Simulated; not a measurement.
CH₃AlClNS: molecular dynamics (part 1 of 2)

CH₃AlClNS, SMILES N=[CH][Al]([SH])[Cl], computed with RKS r2SCAN/def2-SVP.

The geometry comes from this level: PBE0-D4/def2-TZVP. Figures and captions count atoms from 1; the log counts them from 0 in places.

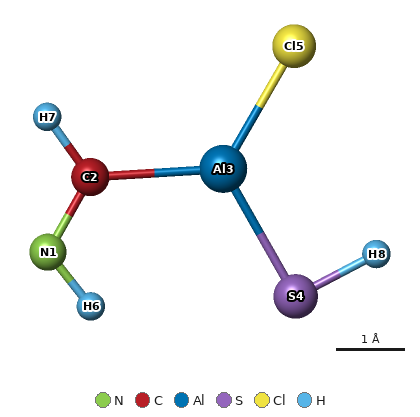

*The starting structure (ball-and-stick view, seen on its broad side; atoms are numbered from 1 in the order of the input). Sticks mark near contacts.*

Bond lengths as drawn: Al–C 1.97 Å, Al–Cl 2.09 Å, Al–S 2.17 Å, C–H 1.10 Å, C–N 1.27 Å, H–N 1.02 Å and H–S 1.34 Å.

### Input file
```yaml
crystal:
  periodic: [false, false, false]
  atoms:
    - {symbol: N, position_ang: [0.117217, 1.215949, 1.731302]}
    - {symbol: C, position_ang: [0.767504, 0.999318, 0.658999]}
    - {symbol: Al, position_ang: [0.194617, -0.317869, -0.686699]}
    - {symbol: S, position_ang: [-1.640806, -1.397752, -0.250775]}
    - {symbol: Cl, position_ang: [1.254759, -0.695399, -2.450798]}
    - {symbol: H, position_ang: [-0.721290, 0.632528, 1.803117]}
    - {symbol: H, position_ang: [1.676234, 1.601715, 0.536130]}
    - {symbol: H, position_ang: [-1.556134, -2.095689, -1.396976]}
basis:
  gaussian: {orbitals: def2-SVP}
hamiltonian: {xc: {name: r2SCAN}}
md: {timestep: 0.5 fs, n_steps: 30, ensemble: nvt_nose_hoover, temperature: 1500, initial_velocities: maxwell_boltzmann, seed: 238}
```

Run on 2 threads of AMD EPYC, 15 GiB of memory available, shared host.

Command:
```bash
dft run in.yaml --threads 2 --pin off --events-out ev --progress --plain --max-ram 4352MiB
```

### The program's output
```
Functional definition: r2SCAN
  name "r2SCAN"
  cite "Furness, Kaplan, Ning, Perdew & Sun, J. Phys. Chem. Lett. 11, 8208 (2020) doi:10.1021/acs.jpclett.0c02405"
  cite "Furness, Kaplan, Ning, Perdew & Sun, J. Phys. Chem. Lett. 11, 9248 (2020) doi:10.1021/acs.jpclett.0c03077"
  parent r2scan
  parameter k0 = 0.174
  parameter k1 = 0.065
  parameter a1 = 4.9479
  exchange = r2scan_x(k0 = k0, k1 = k1, a1 = a1)
  correlation = r2scan_c
1097 factors; their error is unknown
mean field evaluation 1: about -32512.8363 eV, gradient 4.6e1 eV
mean field evaluation 2: about -32483.3834 eV, gradient 1.1e2 eV
mean field evaluation 4: about -32517.8376 eV, gradient 1.4e1 eV
mean field evaluation 8: about -32518.3045 eV, gradient 3.6e-2 eV
mean field evaluation 16: about -32518.2311 eV, gradient 5.4e-5 eV
mean field -32518.23105094 eV, -1195.0229494735 hartree, gradient 5.3e-5 eV, S^2 0.000000; 0 other end points of the search recorded, 0 dependent functions left out
the calculation of the forces begins
reference -32518.23106057 eV, -1195.0229498272 hartree; 31, 31 occupied and 66, 66 virtual orbitals, 1097 factors
md step     0: t =     0.00 fs  T =  1500.0 K  F+E_penalty+E_count = -32518.23105094 eV  E_kin = 1.163340 eV  conserved = -32517.06771095 eV  (29 SCF iters)
these checks for a lower state are left out or cut short: starts, cluster_reference, orbital_swaps, neighbouring_geometries, increment
1097 factors; their error is unknown
mean field -32518.19370648 eV, -1195.0215770898 hartree, gradient 1.5e-5 eV, S^2 0.000000; 0 other end points of the search recorded, 0 dependent functions left out
the calculation of the forces begins
reference -32518.19371608 eV, -1195.0215774425 hartree; 31, 31 occupied and 66, 66 virtual orbitals, 1097 factors
md step     1: t =     0.50 fs  T =  1452.4 K  F+E_penalty+E_count = -32518.19370648 eV  E_kin = 1.126442 eV  conserved = -32517.06726507 eV  (31 SCF iters)
[... from here on the SCF iterations and repeated set-up lines of each step are left out, up to the last step ...]
md step     2: t =     1.00 fs  T =  1366.2 K  F+E_penalty+E_count = -32518.12512599 eV  E_kin = 1.059545 eV  conserved = -32517.06558360 eV  (32 SCF iters)
md step     3: t =     1.50 fs  T =  1275.5 K  F+E_penalty+E_count = -32518.05262439 eV  E_kin = 0.989225 eV  conserved = -32517.06340830 eV  (32 SCF iters)
md step     4: t =     2.00 fs  T =  1221.3 K  F+E_penalty+E_count = -32518.00950745 eV  E_kin = 0.947220 eV  conserved = -32517.06230940 eV  (32 SCF iters)
md step     5: t =     2.50 fs  T =  1223.8 K  F+E_penalty+E_count = -32518.01225895 eV  E_kin = 0.949106 eV  conserved = -32517.06319624 eV  (32 SCF iters)
md step     6: t =     3.00 fs  T =  1266.9 K  F+E_penalty+E_count = -32518.04775153 eV  E_kin = 0.982584 eV  conserved = -32517.06524218 eV  (32 SCF iters)
md step     7: t =     3.50 fs  T =  1312.6 K  F+E_penalty+E_count = -32518.08479677 eV  E_kin = 1.018031 eV  conserved = -32517.06688033 eV  (32 SCF iters)
md step     8: t =     4.00 fs  T =  1327.7 K  F+E_penalty+E_count = -32518.09683705 eV  E_kin = 1.029675 eV  conserved = -32517.06732352 eV  (32 SCF iters)
md step     9: t =     4.50 fs  T =  1299.7 K  F+E_penalty+E_count = -32518.07457719 eV  E_kin = 1.008014 eV  conserved = -32517.06677749 eV  (32 SCF iters)
md step    10: t =     5.00 fs  T =  1236.1 K  F+E_penalty+E_count = -32518.02419122 eV  E_kin = 0.958663 eV  conserved = -32517.06580015 eV  (32 SCF iters)
md step    11: t =     5.50 fs  T =  1153.9 K  F+E_penalty+E_count = -32517.95943835 eV  E_kin = 0.894946 eV  conserved = -32517.06482677 eV  (32 SCF iters)
md step    12: t =     6.00 fs  T =  1071.8 K  F+E_penalty+E_count = -32517.89489267 eV  E_kin = 0.831225 eV  conserved = -32517.06407031 eV  (33 SCF iters)
md step    13: t =     6.50 fs  T =  1004.6 K  F+E_penalty+E_count = -32517.84228258 eV  E_kin = 0.779166 eV  conserved = -32517.06359492 eV  (33 SCF iters)
md step    14: t =     7.00 fs  T =   962.3 K  F+E_penalty+E_count = -32517.80913766 eV  E_kin = 0.746295 eV  conserved = -32517.06340435 eV  (33 SCF iters)
md step    15: t =     7.50 fs  T =   948.6 K  F+E_penalty+E_count = -32517.79850085 eV  E_kin = 0.735663 eV  conserved = -32517.06349418 eV  (33 SCF iters)
md step    16: t =     8.00 fs  T =   961.6 K  F+E_penalty+E_count = -32517.80890389 eV  E_kin = 0.745798 eV  conserved = -32517.06387077 eV  (33 SCF iters)
md step    17: t =     8.50 fs  T =   993.7 K  F+E_penalty+E_count = -32517.83431534 eV  E_kin = 0.770665 eV  conserved = -32517.06453944 eV  (33 SCF iters)
md step    18: t =     9.00 fs  T =  1031.3 K  F+E_penalty+E_count = -32517.86425069 eV  E_kin = 0.799823 eV  conserved = -32517.06545893 eV  (31 SCF iters)
md step    19: t =     9.50 fs  T =  1056.6 K  F+E_penalty+E_count = -32517.88474055 eV  E_kin = 0.819472 eV  conserved = -32517.06645942 eV  (33 SCF iters)
md step    20: t =    10.00 fs  T =  1051.5 K  F+E_penalty+E_count = -32517.88132585 eV  E_kin = 0.815526 eV  conserved = -32517.06716346 eV  (31 SCF iters)
md step    21: t =    10.50 fs  T =  1005.2 K  F+E_penalty+E_count = -32517.84504673 eV  E_kin = 0.779556 eV  conserved = -32517.06703503 eV  (32 SCF iters)
md step    22: t =    11.00 fs  T =   923.5 K  F+E_penalty+E_count = -32517.78023710 eV  E_kin = 0.716215 eV  conserved = -32517.06574847 eV  (33 SCF iters)
md step    23: t =    11.50 fs  T =   833.6 K  F+E_penalty+E_count = -32517.70836950 eV  E_kin = 0.646485 eV  conserved = -32517.06379009 eV  (33 SCF iters)
md step    24: t =    12.00 fs  T =   772.9 K  F+E_penalty+E_count = -32517.65981663 eV  E_kin = 0.599409 eV  conserved = -32517.06249090 eV  (33 SCF iters)
md step    25: t =    12.50 fs  T =   765.4 K  F+E_penalty+E_count = -32517.65424294 eV  E_kin = 0.593647 eV  conserved = -32517.06286359 eV  (33 SCF iters)
md step    26: t =    13.00 fs  T =   804.9 K  F+E_penalty+E_count = -32517.68621735 eV  E_kin = 0.624215 eV  conserved = -32517.06447393 eV  (33 SCF iters)
md step    27: t =    13.50 fs  T =   861.2 K  F+E_penalty+E_count = -32517.73120841 eV  E_kin = 0.667895 eV  conserved = -32517.06601558 eV  (33 SCF iters)
md step    28: t =    14.00 fs  T =   903.5 K  F+E_penalty+E_count = -32517.76438402 eV  E_kin = 0.700682 eV  conserved = -32517.06666325 eV  (33 SCF iters)
md step    29: t =    14.50 fs  T =   915.9 K  F+E_penalty+E_count = -32517.77353041 eV  E_kin = 0.710317 eV  conserved = -32517.06645708 eV  (33 SCF iters)
these checks for a lower state are left out or cut short: starts, cluster_reference, orbital_swaps, neighbouring_geometries, increment
1097 factors; their error is unknown
mean field -32517.75963006 eV, -1195.0056250757 hartree, gradient 1.7e-5 eV, S^2 0.000000; 0 other end points of the search recorded, 0 dependent functions left out
the calculation of the forces begins
reference -32517.75963964 eV, -1195.0056254275 hartree; 31, 31 occupied and 66, 66 virtual orbitals, 1097 factors
1097 factors; their error is unknown
mean field evaluation 256: about -32517.8331 eV, gradient 3.3e-1 eV
mean field -32517.75963006 eV, -1195.0056250757 hartree, gradient 2.0e-5 eV, S^2 0.000000; 1 other end points of the search recorded, 0 dependent functions left out
the calculation of the forces begins
reference -32517.75963964 eV, -1195.0056254275 hartree; 31, 31 occupied and 66, 66 virtual orbitals, 1097 factors
md step    30: t =    15.00 fs  T =   899.2 K  F+E_penalty+E_count = -32517.75963006 eV  E_kin = 0.697355 eV  conserved = -32517.06581311 eV  (31 SCF iters)
```

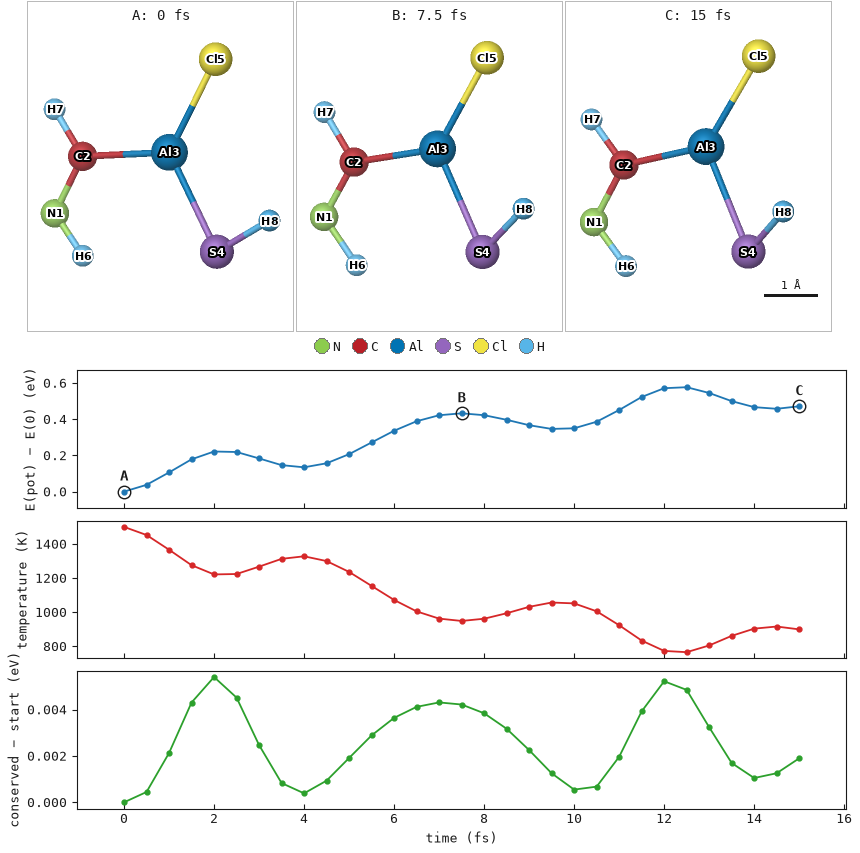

*Frames of the molecular dynamics (ball-and-stick, seen at an oblique angle) above the curves, on which the letters mark them.*

The trajectory kept here has 31 frames over 15 fs. The temperature starts at 1500 K, ranges from 765 to 1500 K and averages 921 K over the second half. The potential energy ends 0.471 eV above its first value. The conserved quantity stays within 0.0054 eV. After an unweighted best fit of the last frame on the first, the root-mean-square displacement is 0.22 Å, and H8 has moved furthest (0.41 Å).

```
Total energy: -32517.75963964 eV, -1195.0056254275 hartree
Atom 0 at    -0.049337     1.192418     1.817124 Å, force    -0.588895    -1.430411    -1.890337 eV/Å
Atom 1 at     0.604076     0.906551     0.712419 Å, force     0.107110     0.853294     2.048751 eV/Å
Atom 2 at     0.305617    -0.344209    -0.729559 Å, force    -1.371472    -0.077721     0.418223 eV/Å
Atom 3 at    -1.605024    -1.288188    -0.166557 Å, force     0.525633    -0.182996    -0.484491 eV/Å
Atom 4 at     1.256774    -0.728134    -2.559004 Å, force     0.108831     0.004261     0.132592 eV/Å
Atom 5 at    -0.972650     0.639625     1.837065 Å, force     1.132693     0.671498    -0.093327 eV/Å
Atom 6 at     1.574832     1.400291     0.686110 Å, force     0.601751     0.642618     0.029307 eV/Å
Atom 7 at    -1.121748    -2.097436    -1.135884 Å, force    -0.515650    -0.480543    -0.160717 eV/Å
Dipole moment:     0.165858    -0.204795    -0.265086 e Å
```

### Trajectory as extended XYZ (Å, eV, eV/Å), 31 frames, from step=0 to step=30
```
8
Properties=species:S:1:pos:R:3:forces:R:3 step=0 time_fs=0.0 energy=-32518.23105 temperature=1500.0
N     0.1172    1.2159    1.7313   -0.0554   0.3957   0.6635
C     0.7675    0.9993    0.6590   -0.0777  -0.3461  -0.4352
Al    0.1946   -0.3179   -0.6867    0.0481   0.0781   0.0608
S    -1.6408   -1.3978   -0.2508   -0.1068   0.0548   0.2037
Cl    1.2548   -0.6954   -2.4508    0.1133  -0.0655  -0.2267
H    -0.7213    0.6325    1.8031   -0.2643  -0.2125  -0.0216
H     1.6762    1.6017    0.5361    0.3589   0.2239  -0.0699
H    -1.5561   -2.0957   -1.3970   -0.0162  -0.1281  -0.1746
8
Properties=species:S:1:pos:R:3:forces:R:3 step=1 time_fs=0.5 energy=-32518.19371 temperature=1452.4
N     0.1121    1.2130    1.7324    0.8172   1.1427   0.7205
C     0.7596    0.9955    0.6626   -0.1841  -0.4891  -0.5660
Al    0.1993   -0.3186   -0.6885   -0.0527   0.0558   0.1024
S    -1.6400   -1.3939   -0.2475   -0.0566   0.0617   0.1684
Cl    1.2547   -0.6964   -2.4542    0.1239  -0.0680  -0.2316
H    -0.7131    0.6593    1.8025   -1.2870  -0.9494   0.0900
H     1.6593    1.5919    0.5381    0.6901   0.4052  -0.0978
H    -1.5285   -2.0906   -1.3916   -0.0508  -0.1590  -0.1859
8
Properties=species:S:1:pos:R:3:forces:R:3 step=2 time_fs=1.0 energy=-32518.12513 temperature=1366.2
N     0.1071    1.2102    1.7337    1.7188   1.8592   0.7679
C     0.7516    0.9916    0.6660   -0.2555  -0.6054  -0.6946
Al    0.2040   -0.3194   -0.6903   -0.1537   0.0347   0.1425
S    -1.6393   -1.3901   -0.2442   -0.0044   0.0531   0.1101
Cl    1.2546   -0.6975   -2.4576    0.1342  -0.0701  -0.2356
H    -0.7080    0.6837    1.8021   -2.3308  -1.6540   0.2017
H     1.6441    1.5831    0.5398    0.9784   0.5570  -0.1187
H    -1.5010   -2.0859   -1.3868   -0.0869  -0.1745  -0.1732
8
Properties=species:S:1:pos:R:3:forces:R:3 step=3 time_fs=1.5 energy=-32518.05262 temperature=1275.5
N     0.1025    1.2077    1.7351    2.4059   2.3937   0.8331
C     0.7436    0.9875    0.6693   -0.2597  -0.6772  -0.8300
Al    0.2087   -0.3201   -0.6921   -0.2535   0.0148   0.1801
S    -1.6385   -1.3863   -0.2409    0.0504   0.0299   0.0306
Cl    1.2545   -0.6985   -2.4611    0.1443  -0.0720  -0.2388
H    -0.7084    0.7042    1.8022   -3.1515  -2.1722   0.2895
H     1.6312    1.5757    0.5412    1.1896   0.6582  -0.1271
H    -1.4738   -2.0817   -1.3823   -0.1255  -0.1751  -0.1375
8
Properties=species:S:1:pos:R:3:forces:R:3 step=4 time_fs=2.0 energy=-32518.00951 temperature=1221.3
N     0.0982    1.2057    1.7366    2.6189   2.6084   0.9427
C     0.7355    0.9833    0.6724   -0.1720  -0.6902  -0.9784
Al    0.2134   -0.3209   -0.6939   -0.3504  -0.0039   0.2147
S    -1.6378   -1.3825   -0.2376    0.1084  -0.0060  -0.0663
Cl    1.2544   -0.6995   -2.4646    0.1540  -0.0736  -0.2410
H    -0.7164    0.7195    1.8029   -3.4884  -2.3647   0.3295
H     1.6211    1.5698    0.5423    1.2967   0.6923  -0.1191
H    -1.4468   -2.0778   -1.3781   -0.1673  -0.1623  -0.0822
8
Properties=species:S:1:pos:R:3:forces:R:3 step=5 time_fs=2.5 energy=-32518.01226 temperature=1223.8
N     0.0944    1.2041    1.7383    2.2308   2.4623   1.1053
C     0.7274    0.9790    0.6754    0.0163  -0.6379  -1.1396
Al    0.2180   -0.3216   -0.6957   -0.4434  -0.0217   0.2457
S    -1.6370   -1.3786   -0.2343    0.1697  -0.0513  -0.1753
Cl    1.2543   -0.7006   -2.4680    0.1631  -0.0747  -0.2422
H    -0.7327    0.7291    1.8045   -3.2111  -2.1906   0.3109
H     1.6142    1.5655    0.5432    1.2871   0.6530  -0.0929
H    -1.4202   -2.0743   -1.3742   -0.2124  -0.1391  -0.0120
8
Properties=species:S:1:pos:R:3:forces:R:3 step=6 time_fs=3.0 energy=-32518.04775 temperature=1266.9
N     0.0910    1.2029    1.7401    1.3359   2.0403   1.3031
C     0.7193    0.9745    0.6781    0.2936  -0.5232  -1.3035
Al    0.2226   -0.3224   -0.6974   -0.5320  -0.0390   0.2733
S    -1.6362   -1.3748   -0.2310    0.2337  -0.1024  -0.2907
Cl    1.2543   -0.7016   -2.4715    0.1716  -0.0753  -0.2421
H    -0.7568    0.7335    1.8068   -2.4083  -1.7371   0.2424
H     1.6103    1.5629    0.5438    1.1661   0.5455  -0.0497
H    -1.3941   -2.0712   -1.3703   -0.2606  -0.1088   0.0672
8
Properties=species:S:1:pos:R:3:forces:R:3 step=7 time_fs=3.5 energy=-32518.08480 temperature=1312.6
N     0.0878    1.2021    1.7422    0.1863   1.4947   1.4999
C     0.7113    0.9700    0.6805    0.6310  -0.3569  -1.4525
Al    0.2271   -0.3231   -0.6991   -0.6163  -0.0563   0.2975
S    -1.6354   -1.3710   -0.2278    0.3000  -0.1554  -0.4065
Cl    1.2542   -0.7027   -2.4751    0.1792  -0.0751  -0.2404
H    -0.7866    0.7338    1.8097   -1.3248  -1.1610   0.1467
H     1.6092    1.5615    0.5443    0.9556   0.3855   0.0064
H    -1.3687   -2.0683   -1.3662   -0.3110  -0.0754   0.1490
8
Properties=species:S:1:pos:R:3:forces:R:3 step=8 time_fs=4.0 energy=-32518.09684 temperature=1327.7
N     0.0847    1.2015    1.7446   -0.9562   0.9597   1.6573
C     0.7033    0.9654    0.6827    0.9913  -0.1550  -1.5659
Al    0.2316   -0.3239   -0.7008   -0.6967  -0.0739   0.3185
S    -1.6346   -1.3672   -0.2246    0.3672  -0.2067  -0.5173
Cl    1.2542   -0.7038   -2.4786    0.1860  -0.0741  -0.2368
H    -0.8195    0.7312    1.8129   -0.2160  -0.6017   0.0469
H     1.6105    1.5610    0.5448    0.6868   0.1943   0.0697
H    -1.3440   -2.0656   -1.3617   -0.3624  -0.0427   0.2276
8
Properties=species:S:1:pos:R:3:forces:R:3 step=9 time_fs=4.5 energy=-32518.07458 temperature=1299.7
N     0.0813    1.2011    1.7472   -1.9201   0.5088   1.7477
C     0.6956    0.9607    0.6845    1.3379   0.0663  -1.6249
Al    0.2361   -0.3246   -0.7025   -0.7734  -0.0918   0.3364
S    -1.6337   -1.3634   -0.2214    0.4338  -0.2533  -0.6184
Cl    1.2542   -0.7048   -2.4821    0.1918  -0.0723  -0.2311
H    -0.8530    0.7272    1.8162    0.7500  -0.1377  -0.0412
H     1.6133    1.5611    0.5455    0.3932  -0.0059   0.1338
H    -1.3202   -2.0630   -1.3568   -0.4133  -0.0141   0.2976
```

Timing: the run behind this (8 atoms in its input) took 39 s of wall time on 2 threads of AMD EPYC 9R45. The machine was shared, and the program was a development build.
